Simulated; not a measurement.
# SiC (F-43m): Mo_Si, q = 0

Wanted: the geometry of Mo_Si at charge 0 in SiC (F-43m), and the states that it brings. We take a cell of 64 host atoms with 1 Si taken out and 1 Mo put in.

Method: plane-wave PAW DFT, HSE06; relaxation and single points of a defect supercell.

In doubt: the hybrid run may have settled on a false gap or state, so the values of those runs are not to be relied on; a hybrid run on one k-point, which bears on gaps, levels and energies.

## 1. Starting point

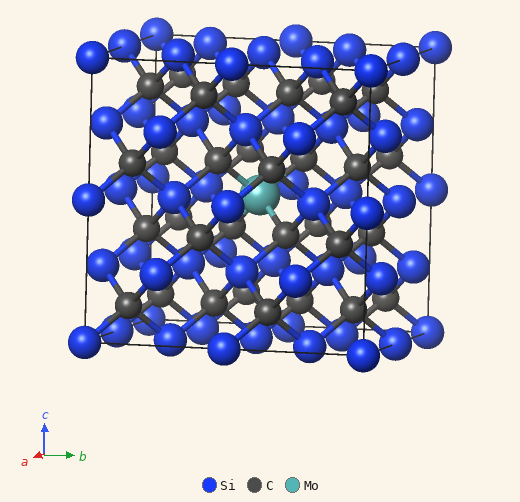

Start, viewed slightly off an axis; silicon blue, carbon dark grey, molybdenum teal. Bonds to atoms that aren't drawn are left out. Some periodic images of atoms are drawn too.

The cell holds 64 atoms: 31 Si, 32 C and 1 Mo. Its edges and angles: a = 8.714 Å, b = 8.714 Å, c = 8.714 Å, α = 90.0°, β = 90.0°, γ = 90.0°. It derives from SiC (space group F-43m). Nearest the centre at fractional (0.500, 0.500, 0.500): Mo57 at 0.00 Å, C8 at 1.89 Å, C46 at 1.89 Å, C31 at 1.89 Å, C53 at 1.89 Å, Si27 at 3.08 Å, Si19 at 3.08 Å, Si12 at 3.08 Å.

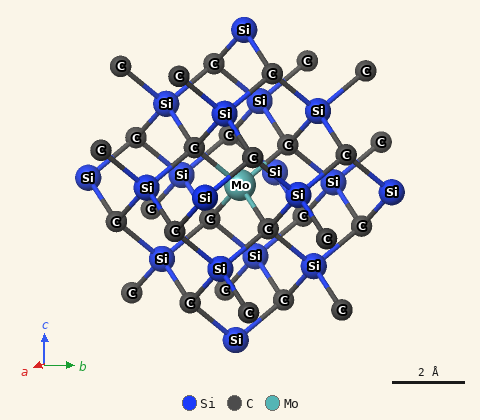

The atoms within 5 Å of the centre.

Known beforehand: the electronic dielectric constant, 7.01, and the static one, 10.34, computed on the host (DFPT, PBEsol, on the LDA cell), and a cell off the functional's own equilibrium shifts the ionic part.

The cell's shortest repeat is 8.7 Å.

The total moment is held at 2 μB.

## 2. Relaxing the atoms, HSE06

Each atom starts 0.05 Å or so off its site in a random direction: a symmetric start keeps its symmetry, and would miss off-centre moves and Jahn–Teller distortions. Forces are taken at the zone centre alone. The moment is locked at 2 μB to get this spin state; other moments, where tried, are runs of their own.

q0_M2.relax_smeared/input.yaml reads:

```yaml
crystal:
  lattice:
    - [8.7137064, 0.0, 0.0]
    - [0.0, 0.0, -8.7137064]
    - [0.0, 8.7137064, 0.0]
  atoms:
    - { symbol: Si, position: [0.0, 0.0, 0.0] }
    - { symbol: Si, position: [0.0, 0.25, 0.25] }
    - { symbol: Si, position: [0.25, 0.0, 0.25] }
    - { symbol: Si, position: [0.25, 0.25, 0.0] }
    - { symbol: C, position: [0.125, 0.125, 0.375] }
    - { symbol: C, position: [0.125, 0.375, 0.125] }
    - { symbol: C, position: [0.375, 0.125, 0.125] }
    - { symbol: C, position: [0.375, 0.375, 0.375] }
    - { symbol: Si, position: [0.0, 0.0, 0.5] }
    - { symbol: Si, position: [0.0, 0.25, 0.75] }
    - { symbol: Si, position: [0.25, 0.0, 0.75] }
    - { symbol: Si, position: [0.25, 0.25, 0.5] }
    - { symbol: C, position: [0.125, 0.125, 0.875] }
    - { symbol: C, position: [0.125, 0.375, 0.625] }
    - { symbol: C, position: [0.375, 0.125, 0.625] }
    - { symbol: C, position: [0.375, 0.375, 0.875] }
    - { symbol: Si, position: [0.0, 0.5, 0.0] }
    - { symbol: Si, position: [0.0, 0.75, 0.25] }
    - { symbol: Si, position: [0.25, 0.5, 0.25] }
    - { symbol: Si, position: [0.25, 0.75, 0.0] }
    - { symbol: C, position: [0.125, 0.625, 0.375] }
    - { symbol: C, position: [0.125, 0.875, 0.125] }
    - { symbol: C, position: [0.375, 0.625, 0.125] }
    - { symbol: C, position: [0.375, 0.875, 0.375] }
    - { symbol: Si, position: [0.0, 0.5, 0.5] }
    - { symbol: Si, position: [0.0, 0.75, 0.75] }
    - { symbol: Si, position: [0.25, 0.5, 0.75] }
    - { symbol: Si, position: [0.25, 0.75, 0.5] }
    - { symbol: C, position: [0.125, 0.625, 0.875] }
    - { symbol: C, position: [0.125, 0.875, 0.625] }
    - { symbol: C, position: [0.375, 0.625, 0.625] }
    - { symbol: C, position: [0.375, 0.875, 0.875] }
    - { symbol: Si, position: [0.5, 0.0, 0.0] }
    - { symbol: Si, position: [0.5, 0.25, 0.25] }
    - { symbol: Si, position: [0.75, 0.0, 0.25] }
    - { symbol: Si, position: [0.75, 0.25, 0.0] }
    - { symbol: C, position: [0.625, 0.125, 0.375] }
    - { symbol: C, position: [0.625, 0.375, 0.125] }
    - { symbol: C, position: [0.875, 0.125, 0.125] }
    - { symbol: C, position: [0.875, 0.375, 0.375] }
    - { symbol: Si, position: [0.5, 0.0, 0.5] }
    - { symbol: Si, position: [0.5, 0.25, 0.75] }
    - { symbol: Si, position: [0.75, 0.0, 0.75] }
    - { symbol: Si, position: [0.75, 0.25, 0.5] }
    - { symbol: C, position: [0.625, 0.125, 0.875] }
    - { symbol: C, position: [0.625, 0.375, 0.625] }
    - { symbol: C, position: [0.875, 0.125, 0.625] }
    - { symbol: C, position: [0.875, 0.375, 0.875] }
    - { symbol: Si, position: [0.5, 0.5, 0.0] }
    - { symbol: Si, position: [0.5, 0.75, 0.25] }
    - { symbol: Si, position: [0.75, 0.5, 0.25] }
    - { symbol: Si, position: [0.75, 0.75, 0.0] }
    - { symbol: C, position: [0.625, 0.625, 0.375] }
    - { symbol: C, position: [0.625, 0.875, 0.125] }
    - { symbol: C, position: [0.875, 0.625, 0.125] }
    - { symbol: C, position: [0.875, 0.875, 0.375] }
    - { symbol: Mo, position: [0.5, 0.5, 0.5], spin: 2.0 }
    - { symbol: Si, position: [0.5, 0.75, 0.75] }
    - { symbol: Si, position: [0.75, 0.5, 0.75] }
    - { symbol: Si, position: [0.75, 0.75, 0.5] }
    - { symbol: C, position: [0.625, 0.625, 0.875] }
    - { symbol: C, position: [0.625, 0.875, 0.625] }
    - { symbol: C, position: [0.875, 0.625, 0.625] }
    - { symbol: C, position: [0.875, 0.875, 0.875] }
  host:
    repeats: [2, 2, 2]
    atoms:
      - { symbol: Si, position: [0.0, 0.0, 0.0] }
      - { symbol: Si, position: [0.0, 0.5, 0.5] }
      # ... 6 more atoms of the perfect host
basis:
  ecutwfc: 420
  xc_grid: 2
hamiltonian:
  xc: hse06
kpoints:
  mp_grid: { grid: [1, 1, 1] }
magnetization:
  spin_polarized: true
  initial_magnetization: 2
  spin_locking: { lock_magnetization: hard }
scf:
  occupations: { method: fermi_dirac, width: 0.01 }
  max_iter: 100
output:
  forces: true
  charged_corrections:
    epsilon: 7.01
    static_epsilon: 10.34
    defect_position: [0.5, 0.5, 0.5]
relax:
  f_tol: 0.01
  max_steps: 80
  random_displacement: { amplitude: 0.05, seed: 8032 }
checkpoint:
  write: "../q0_M2.relax_smeared.run"
  compress: false
  write_wavefunctions: true
  write_every: 100000
```

Command:

```console
$ dft run input.yaml --threads 4 --pin off --max-ram 11304MiB --backend cpu --events-out ev --progress --plain --runs-dir out
```

Numbers of over 12 decimals in the logs are rounded to 6 here.

Log:

```text
[... repeated set-up lines and file paths are left out, and long positions are rounded to six places ...]
exact exchange: scf.exx.singularity resolves to wigner_seitz, which cuts the screened interaction at the faces of the exchange supercell's Wigner-Seitz cell, so that each pair interacts once, at the shortest of its separations (the periodic images that this [...]
Engine: dft, aarch64-unknown-linux-gnu
Pseudopotentials: kind: paw
Pseudopotential: Si, paw, valence charge 4, recommended cutoff 420 eV (normal), Si.paw
Pseudopotential: C, paw, valence charge 4, recommended cutoff 420 eV (normal), C.paw
Pseudopotential: Mo, paw, valence charge 14, recommended cutoff 420 eV (normal), Mo.paw
Functional definition: HSE06
  parameter a = 0.25
  parameter omega = 0.11/bohr
  exchange = pbe_x - a*pbe_x_sr(omega) + a*exact_x_sr(omega)
  correlation = pbe_c
Crystal: 64 atoms, lattice volume = 661.620 Å³
Basis set: ecut = 420 eV, 13037 PW (Γ), exchange–correlation on 120×120×120 points (8 copies of the dense FFT grid, shifted against one another)
Bands: 198, of which v1, the nominal top of the filled ones, is band 133 counted from 1 (132 counted from 0)
Symmetry: 1 space group operations
k-points: 1
Non-local potential: Si, projectors of the file, l = 0: 2, l = 1: 2, l = 2: 2
Non-local potential: C, projectors of the file, l = 0: 2, l = 1: 2, l = 2: 1
Non-local potential: Mo, projectors of the file, l = 0: 3, l = 1: 2, l = 2: 2, l = 3: 1
PAW form: soft (Blöchl's): semilocal exchange-correlation on the pseudo side does not see the compensation charge
PAW frozen core: Si, regenerated for the run's functional, and the local potential with it (the file was generated under x = pbe(κ = 0.804, μ = 0.219515), c = pbe(β = 0.066725))
PAW frozen core: C, regenerated for the run's functional, and the local potential with it (the file was generated under x = pbe(κ = 0.804, μ = 0.219515), c = pbe(β = 0.066725))
PAW frozen core: Mo, regenerated for the run's functional, and the local potential with it (the file was generated under x = pbe(κ = 0.804, μ = 0.219515), c = pbe(β = 0.066725))
PAW one-centre angular grid: Si, 110 points (default); XC on 64 Gauss nodes
PAW one-centre angular grid: C, 110 points (default); XC on 64 Gauss nodes
PAW one-centre angular grid: Mo, 590 points (default); XC on 64 Gauss nodes
Initial density: superposition of atomic densities (chi_scale 0.1, normalization cell)
Starting moments: Σ|m| = 2 μB on 1 of 64 sites
Initial wavefunctions: pseudopotential atomic-orbital guess
Functional: x = pbe(κ = 0.804, μ = 0.219515), c = pbe(β = 0.066725), warm-up for x = pbe(κ = 0.804, μ = 0.219515) + 0.25 (exact − pbe) at short range (hse, ω = 0.207870 Å⁻¹), c = pbe(β = 0.066725); [...]
iter 1 solved again at ethr=8.04e-2 eV; its pass at ethr=1.00e-1 eV (dr2=2.14e2 eV) is discarded
SCF iter   1: F=—  HF=-32760.934946 eV  |F-HF|=—  |Δ(HF+E_count)|=         —  Δρ=8.40e-2 (↑8.40e-2 ↓7.89e-2)  dr2=2.14e2  dr2_m=1.52e0  M=2.000 μB ∫|m|=2.122 μB  β_m=0.30  ethr=8.04e-2  ⟨swp⟩=2.0  Hψ=2251  notcnv=0
preconditioner: auto → none  [insulator: Δε(μ)=0.088 eV  Ē_g=12.769 eV  σ=0.010 eV  W_gap=0.98  n_scr=146 (ndim 8)  ℏωp=23.2 eV  f_vac=0.000  D(μ)=2.47/eV (n_scr^D=6)]
SCF iter   2: F=—  HF=-32708.454690 eV  |F-HF|=—  |Δ(HF+E_count)|=    5.25e1  Δρ=3.54e-2 (↑3.27e-2 ↓3.54e-2)  dr2=5.67e1  dr2_m=2.58e-1  M=2.000 μB ∫|m|=2.103 μB  β_m=0.33  ethr=8.04e-2  ⟨swp⟩=4.0  Hψ=886  notcnv=0
SCF iter   3: F=—  HF=-32709.715675 eV  |F-HF|=—  |Δ(HF+E_count)|=    1.26e0  Δρ=3.50e-2 (↑3.50e-2 ↓2.03e-2)  dr2=6.30e1  dr2_m=6.58e-1  M=2.000 μB ∫|m|=2.038 μB  β_m=0.27  ethr=2.13e-2  ⟨swp⟩=7.0  Hψ=1093  notcnv=0
iter 4 solved again at ethr=1.87e-3 eV; its pass at ethr=2.13e-2 eV (dr2=4.97e0 eV) is discarded
SCF iter   4: F=—  HF=-32699.528316 eV  |F-HF|=—  |Δ(HF+E_count)|=    1.02e1  Δρ=1.84e-2 (↑1.84e-2 ↓1.30e-2)  dr2=5.00e0  dr2_m=3.46e-1  M=2.000 μB ∫|m|=2.113 μB  β_m=0.43  ethr=1.87e-3  ⟨swp⟩=3.5  Hψ=1807  notcnv=0
SCF iter   5: F=—  HF=-32700.526817 eV  |F-HF|=—  |Δ(HF+E_count)|=   9.99e-1  Δρ=1.78e-2 (↑1.78e-2 ↓1.09e-2)  dr2=1.18e1  dr2_m=1.56e-1  M=2.000 μB ∫|m|=2.120 μB  β_m=0.38  ethr=1.87e-3  ⟨swp⟩=10.0  Hψ=1056  notcnv=0  defer=1
SCF iter   6: F=—  HF=-32699.668073 eV  |F-HF|=—  |Δ(HF+E_count)|=   8.59e-1  Δρ=1.40e-2 (↑1.40e-2 ↓5.59e-3)  dr2=5.71e0  dr2_m=1.56e-1  M=2.000 μB ∫|m|=2.146 μB  β_m=0.36  ethr=1.87e-3  ⟨swp⟩=3.0  Hψ=811  notcnv=0
SCF iter   7: F=—  HF=-32699.237536 eV  |F-HF|=—  |Δ(HF+E_count)|=   4.31e-1  Δρ=1.92e-3 (↑1.92e-3 ↓1.82e-3)  dr2=1.26e-1  dr2_m=2.97e-3  M=2.000 μB ∫|m|=2.144 μB  β_m=0.33  ethr=1.87e-3  ⟨swp⟩=3.0  Hψ=804  notcnv=0
SCF iter   8: F=—  HF=-32699.232120 eV  |F-HF|=—  |Δ(HF+E_count)|=   5.42e-3  Δρ=4.29e-3 (↑4.29e-3 ↓1.07e-3)  dr2=3.92e-1  dr2_m=2.10e-2  M=2.000 μB ∫|m|=2.153 μB  β_m=0.33  ethr=4.75e-5  ⟨swp⟩=10.5  Hψ=1139  notcnv=0  defer=1
SCF iter   9: F=—  HF=-32699.241143 eV  |F-HF|=—  |Δ(HF+E_count)|=   9.02e-3  Δρ=5.30e-3 (↑5.30e-3 ↓3.86e-4)  dr2=5.56e-1  dr2_m=4.12e-2  M=2.000 μB ∫|m|=2.185 μB  β_m=0.25  ethr=4.75e-5  ⟨swp⟩=4.5  Hψ=864  notcnv=0
SCF iter  10: F=—  HF=-32699.228437 eV  |F-HF|=—  |Δ(HF+E_count)|=   1.27e-2  Δρ=3.62e-3 (↑3.62e-3 ↓2.66e-4)  dr2=2.35e-1  dr2_m=2.00e-2  M=2.000 μB ∫|m|=2.175 μB  β_m=0.41  ethr=4.75e-5  ⟨swp⟩=2.0  Hψ=792  notcnv=0
SCF iter  11: F=—  HF=-32699.226518 eV  |F-HF|=—  |Δ(HF+E_count)|=   1.92e-3  Δρ=2.69e-3 (↑2.69e-3 ↓1.74e-4)  dr2=1.48e-1  dr2_m=1.10e-2  M=2.000 μB ∫|m|=2.173 μB  β_m=0.38  ethr=4.75e-5  ⟨swp⟩=2.0  Hψ=784  notcnv=0
SCF iter  12: F=—  HF=-32699.223600 eV  |F-HF|=—  |Δ(HF+E_count)|=   2.92e-3  Δρ=8.60e-4 (↑8.60e-4 ↓1.21e-4)  dr2=1.01e-2  dr2_m=1.03e-3  M=2.000 μB ∫|m|=2.168 μB  β_m=0.41  ethr=4.75e-5  ⟨swp⟩=3.0  Hψ=801  notcnv=0
SCF iter  13: F=—  HF=-32699.223458 eV  |F-HF|=—  |Δ(HF+E_count)|=   1.42e-4  Δρ=3.85e-4 (↑3.85e-4 ↓1.01e-4)  dr2=2.65e-3  dr2_m=2.24e-4  M=2.000 μB ∫|m|=2.170 μB  β_m=0.39  ethr=3.81e-6  ⟨swp⟩=6.5  Hψ=915  notcnv=0  defer=10
SCF iter  14: F=—  HF=-32699.223535 eV  |F-HF|=—  |Δ(HF+E_count)|=   7.74e-5  Δρ=3.92e-4 (↑3.92e-4 ↓5.95e-5)  dr2=1.44e-3  dr2_m=2.61e-4  M=2.000 μB ∫|m|=2.174 μB  β_m=0.38  ethr=9.95e-7  ⟨swp⟩=5.5  Hψ=709  notcnv=0  defer=5
SCF iter  15: F=—  HF=-32699.223736 eV  |F-HF|=—  |Δ(HF+E_count)|=   2.01e-4  Δρ=4.73e-4 (↑4.73e-4 ↓5.79e-5)  dr2=4.16e-3  dr2_m=3.21e-4  M=2.000 μB ∫|m|=2.177 μB  β_m=0.31  ethr=5.41e-7  ⟨swp⟩=4.0  Hψ=697  notcnv=0  defer=4  recentre
[...]
WARN: the filled states extend beyond the cell (their overlap across the Brillouin zone is 0.159, against 0 in a metal and nearly 1 for localised states). With one k-point a hybrid's gap, moments and forces can then be wrong. [...]
this state was not tested for a lower state beside it, because the functional holds exact exchange (a hybrid, or Hartree-Fock), whose exchange loop this test does not read (fock_operator); [...]
relax step   1: F+E_penalty+E_count = -32720.98588805 eV  Δ(F+E_penalty+E_count) = +0.000e0 eV  max|allowed force component| = 3.974e0 eV/Å  Δτ_max = 0.0000 Å  (141 SCF iters, accepted)
[... the SCF cycles and remarks between the steps are left out from here to the last step ...]
relax step   2: F+E_penalty+E_count = -32723.50366797 eV  Δ(F+E_penalty+E_count) = -2.518e0 eV  max|allowed force component| = 1.745e0 eV/Å  Δτ_max = 0.1169 Å  (15 SCF iters, dr2 threshold 1.00e-4 eV, accepted)
relax step   3: F+E_penalty+E_count = -32724.15313840 eV  Δ(F+E_penalty+E_count) = -6.495e-1 eV  max|allowed force component| = 5.009e-1 eV/Å  Δτ_max = 0.1112 Å  (15 SCF iters, dr2 threshold 1.00e-4 eV, accepted)
relax step   4: F+E_penalty+E_count = -32724.20341445 eV  Δ(F+E_penalty+E_count) = -5.028e-2 eV  max|allowed force component| = 4.412e-2 eV/Å  Δτ_max = 0.0345 Å  (12 SCF iters, dr2 threshold 2.07e-5 eV, accepted)
relax step   5: F+E_penalty+E_count = -32724.20341474 eV  Δ(F+E_penalty+E_count) = -2.909e-7 eV  max|allowed force component| = 4.403e-2 eV/Å  Δτ_max = 0.0000 Å  (7 SCF iters, accepted)
relax step   6: F+E_penalty+E_count = -32724.20402312 eV  Δ(F+E_penalty+E_count) = -6.084e-4 eV  max|allowed force component| = 2.239e-3 eV/Å  Δτ_max = 0.0039 Å  (13 SCF iters, dr2 threshold 1.21e-7 eV, accepted)
iter 1 solved again at ethr=1.00e-12 eV; its pass at ethr=1.00e-1 eV (dr2=2.46e-9 eV) is discarded
SCF iter   1: F=—  HF=-32724.204023 eV  |F-HF|=—  |Δ(HF+E_count)|=         —  Δρ=4.36e-7 (↑3.60e-7 ↓4.36e-7)  dr2=3.04e-9  dr2_m=5.20e-10  M=2.000 μB ∫|m|=2.304 μB  β_m=0.30  ethr=8.32e-12 (applied; sched 1.00e-12)  ⟨swp⟩=11.0  Hψ=1780  notcnv=0
SCF iter   2: F=-32724.204023 eV  HF=-32724.204023 eV  |F-HF|=2.11e-10  |Δ(HF+E_count)|=  4.22e-10  Δρ=2.91e-7 (↑2.50e-7 ↓2.91e-7)  dr2=5.19e-10  dr2_m=2.83e-10  M=2.000 μB ∫|m|=2.304 μB  ethr=4.06e-12 (applied; sched 1.00e-12)  ⟨swp⟩=3.0  Hψ=668  notcnv=0
SCF 19 converged in 2 iterations: F = -32724.204023 eV  dr2 = 5.19e-10
hybrid outer 1: dexx = +1.224e-10 eV, tail = 1.72e-9 eV
SCF iter   1: F=—  HF=-32724.204023 eV  |F-HF|=—  |Δ(HF+E_count)|=         —  Δρ=3.00e-7 (↑2.73e-7 ↓3.00e-7)  dr2=1.08e-9  dr2_m=2.96e-10  M=2.000 μB ∫|m|=2.304 μB  β_m=0.30  ethr=6.84e-12 (applied; sched 3.23e-12)  ⟨swp⟩=10.0  Hψ=1135  notcnv=0
SCF iter   2: F=-32724.204023 eV  HF=-32724.204023 eV  |F-HF|=7.28e-12  |Δ(HF+E_count)|=  1.20e-10  Δρ=2.07e-7 (↑1.83e-7 ↓2.07e-7)  dr2=1.67e-10  dr2_m=1.57e-10  M=2.000 μB ∫|m|=2.304 μB  ethr=4.02e-12 (applied; sched 1.00e-12)  ⟨swp⟩=2.0  Hψ=662  notcnv=0
SCF 20 converged in 2 iterations: F = -32724.204023 eV  dr2 = 1.67e-10
  Residual-converged pass: ⟨swp⟩=3.0  Hψ=620  notcnv=0  max |occ|·‖R‖ = 4.1e-7 eV (tolerance 4.1e-7 eV)  dr2=1.79e-10  dr2_m=1.58e-10  dr2_onsite=2.88e-11  max |Δocc| = 0.0e0
hybrid outer 2: dexx = +2.382e-11 eV, tail = 7.06e-10 eV, Δε = 4.12e-5 eV (about 1.18e-4 eV left of the loop's levels), ΔF = 1.13e-5 eV/Å (tail 8.53e-4)
this state was not tested for a lower state beside it, because the functional holds exact exchange (a hybrid, or Hartree-Fock), whose exchange loop this test does not read (fock_operator); [...]
relax step   7: F+E_penalty+E_count = -32724.20402312 eV  Δ(F+E_penalty+E_count) = -1.357e-9 eV  max|allowed force component| = 2.236e-3 eV/Å  Δτ_max = 0.0000 Å  (4 SCF iters, accepted)
hybrid SCF converged: 2 outer / 4 inner (+0 warm-up), last move |dexx| = 2.38e-11 eV, tail = 7.06e-10 eV
Magnetization: 2.0000 μB (134.0000 up, 132.0000 down)
Absolute magnetization: 2.3080 μB (∫|ρ↑−ρ↓|, with the PAW one-centre terms)
Spin contamination: 0.0160 ħ² per cell (⟨S²⟩ above its minimum at these occupations)
Per-site moments (μB) at R_I (Å): [(-8.656368415075829e-6, 0.776790), (0.000182036, 0.776903), (0.000181618, 0.776882), [... 61 left out ...]
Free energy (F): -32724.204023 eV
Harris-Foulkes:  -32724.204023 eV  (|F-HF|=7.28e-12)
Internal energy: -32724.204023 eV  (E = F + TS)
E sigma→0 (E₀):  -32724.204023 eV
Fermi energy:    10.730247 (↑ 10.730363, ↓ 10.234875) eV
--- Per-component energies (eV) ---
  E_band       = 454.166988
  E_kinetic    = 4768.006535
  E_local      = -4933.829456  (includes V_loc(G=0)·N_el)
  E_nonlocal   = 1739.327377
  E_hartree    = 1668.510270
  E_xc         = -2846.882229
  E_vxc        = -2973.223654  (∫ρ·V_xc dr)
  E_exx        = -524.531544  (= α·E_x^exact, valence–valence)
  E_paw        = -22430.754965  (= ΣΔE_a)
  E_vpaw       = -434.072032  (= ΣTr[D̂ρ^β])
  E_aug_tail   = 0.000352  (compensation charges beyond the density's cutoff)
  E_ewald      = -10161.227529
  E_core_change = -2.822835  (= ΣΔE_core)
  E_smearing   = -0.000000  (= −TS)
  E_closure    = 0.000000  (closes the sum)
  Σ components = -32724.204023   (vs F -32724.204023, Δ=0.00e0)
--- Forces (eV/Å), atoms counted from 1 ---
  atom   1  Si     0.00006807     0.00014242     0.00029984
  atom   2  Si    -0.00016851    -0.00029876     0.00070254
  [... 5 atoms left out ...]
  atom   8  C      0.00143823    -0.00025746     0.00043693
  [... 3 atoms left out ...]
  atom  12  Si     0.00151783    -0.00087045    -0.00130440
  [... 6 atoms left out ...]
  atom  19  Si     0.00136291     0.00101184     0.00176905
  [... 7 atoms left out ...]
  atom  27  Si     0.00145791    -0.00165425    -0.00086665
  [... 3 atoms left out ...]
  atom  31  C      0.00102372    -0.00027774    -0.00017514
  [... 10 atoms left out ...]
  atom  42  Si    -0.00174235    -0.00031160     0.00079420
  [... 1 atom left out ...]
  atom  44  Si    -0.00035471     0.00003903    -0.00033435
  [... 1 atom left out ...]
  atom  46  C     -0.00133767     0.00111275     0.00083322
  [... 6 atoms left out ...]
  atom  53  C     -0.00163894    -0.00015056    -0.00061426
  [... 3 atoms left out ...]
  atom  57  Mo     0.00077450    -0.00109119    -0.00030933
  [... 7 atoms left out ...]
  max |Σ_I F_I| component: 1.32e-5 eV/Å
--- Band table (eV) ---
  k-point 0 ↑: bands = ["-54.4830", "-27.4945", "-27.4944", "-27.4944", [... 172 left out ...] "17.3536", "17.5987", "17.5987", "17.5988"]
  k-point 0 ↓: bands = ["-53.1480", "-25.8931", "-25.8928", "-25.8926", [... 172 left out ...] "17.4478", "17.6122", "17.6122", "17.6123"]
  guard bands above this table: 18 of the run's 198 bands. The solve was not asked for them (output.publish_guard_bands: true or output.eigenvalues: true publishes all)
--- Relaxed structure (7 steps of the walk, 7 accepted, 0 SCFs on fresh bases) ---
  F+E_penalty+E_count = -32724.20402312 eV   max|allowed force component| = 2.236e-3 eV/Å
  atoms:
    - { symbol: Si, position: [-0.000243, 0.000118, 0.000223] }
    - { symbol: Si, position: [-0.000270, 0.249703, 0.249810] }
    [... 5 atoms left out ...]
    - { symbol: C, position: [0.365232, 0.365627, 0.365728] }
    [... 3 atoms left out ...]
    - { symbol: Si, position: [0.247234, 0.247601, 0.500523] }
    [... 6 atoms left out ...]
    - { symbol: Si, position: [0.247236, 0.500426, 0.247706] }
    [... 7 atoms left out ...]
    - { symbol: Si, position: [0.247225, 0.499822, 0.752747] }
    [... 3 atoms left out ...]
    - { symbol: C, position: [0.365220, 0.634624, 0.634729] }
    [... 10 atoms left out ...]
    - { symbol: Si, position: [0.499479, 0.247616, 0.752726] }
    [... 1 atom left out ...]
    - { symbol: Si, position: [0.752262, 0.247608, 0.499929] }
    [... 1 atom left out ...]
    - { symbol: C, position: [0.634261, 0.365631, 0.634709] }
    [... 6 atoms left out ...]
    - { symbol: C, position: [0.634260, 0.634607, 0.365734] }
    [... 3 atoms left out ...]
    - { symbol: Mo, position: [0.499724, 0.500127, 0.500236] }
    [... 7 atoms left out ...]
```

Elapsed: 14 min, on 4 threads of Arm Neoverse V2, shared host; peak memory 1.9 GiB; 52 min of CPU time.

[end of part 1 of 2]

[Logs are printed without paths, hosts, clocks, repeated set-up lines and the standing remarks that a program may print on its own settings, such as how far it seeks lower states.]

[Hosts, paths, dates, database ids (printed as entryN), source tags and the programs' standing remarks are cut or masked in the printed files.]

[A defect's name tells the site on which it was built; relaxed atoms can leave that site.]

[For some hosts the program warned that the k-mesh of the response run may be too coarse for force constants and the static dielectric constant; such warnings are not shown here.]
